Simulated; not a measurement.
# Formation energy of Cl_i in NaCl

A Cl interstitial, placed in a void with 8 neighbours (Cl_i) in NaCl (Fm3̄m), in a supercell of 54 atoms. The energies are HSE06 results of an electronic-structure code. Formation energies are given with chemical potentials of the pure elements. For Cl this is the Cl-rich limit, where the defect costs the least; under Na-rich conditions every energy is 3.89 eV higher. Each straight piece belongs to one charge state, whose charge is the slope; dots mark the transition levels.

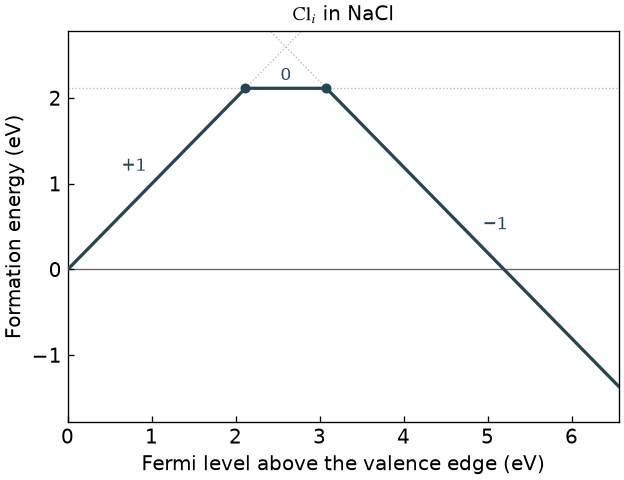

## Exercises

1. Which charge state is the lowest with the Fermi level 1.3 eV above the valence edge, and what does the defect cost there?
2. Where is the level ε(0/−1)?
3. Does it act as a donor or an acceptor when the Fermi level is in the middle of the gap?

## Answers

1. +1, at 1.30 eV.
2. 3.08 eV above the valence edge, which is 3.48 eV below the conduction edge.
3. As an acceptor: it is negatively charged.

Where a line runs below zero the crystal would take up the defect until the Fermi level has moved. Charge states from +1 to −1 were run. Only this site was run; in some charge states another one may be lower. The corrections for finite cell size reach 0.51 eV. The gap is 6.57 eV in HSE06; for gaps this wide it too falls short as a rule.

Values given without a source come from calculations.

Wall times in the study that this comes from, which may hold more runs than are used here, all on 4 threads of Arm Neoverse V1, shared host:

| run | level | formula | atoms | charge | k-mesh | cutoff | wall time |
| --- | --- | --- | --- | --- | --- | --- | --- |
| relaxation of atoms, from a saved state | HSE06 | Na27Cl28 | 55 | -1 | 1×1×1 | 420 eV | 1.7 min |
| relaxation of atoms, from a saved state | HSE06, spin-polarised | Na27Cl28 | 55 | 0 | 1×1×1 | 420 eV | 10 min |
| relaxation of atoms, from a saved state | HSE06 | Na27Cl28 | 55 | +1 | 1×1×1 | 420 eV | 4.4 min |
| SCF, from a saved state | HSE06 | Na27Cl28 | 55 | -1 | 1×1×1 | 420 eV | 4.6 min |
| SCF and fields at the nuclei, from a saved state | HSE06, spin-polarised | Na27Cl28 | 55 | 0 | 1×1×1 | 420 eV | 12 min |
| SCF, from a saved state | HSE06 | Na27Cl28 | 55 | +1 | 1×1×1 | 420 eV | 5.1 min |
| SCF | HSE06 | NaCl | 54 | 0 | 1×1×1 | 420 eV | 3.7 min |
| SCF | HSE06 | NaCl | 2 | 0 | 6×6×6 | 420 eV | 3.9 s |
| place-levels (post-processing) | HSE06 | Na27Cl28 | 55 | 0 | – | – | 0.22 s |

Each time is that of one step. Some steps read the files of earlier runs, which need not all be listed here.
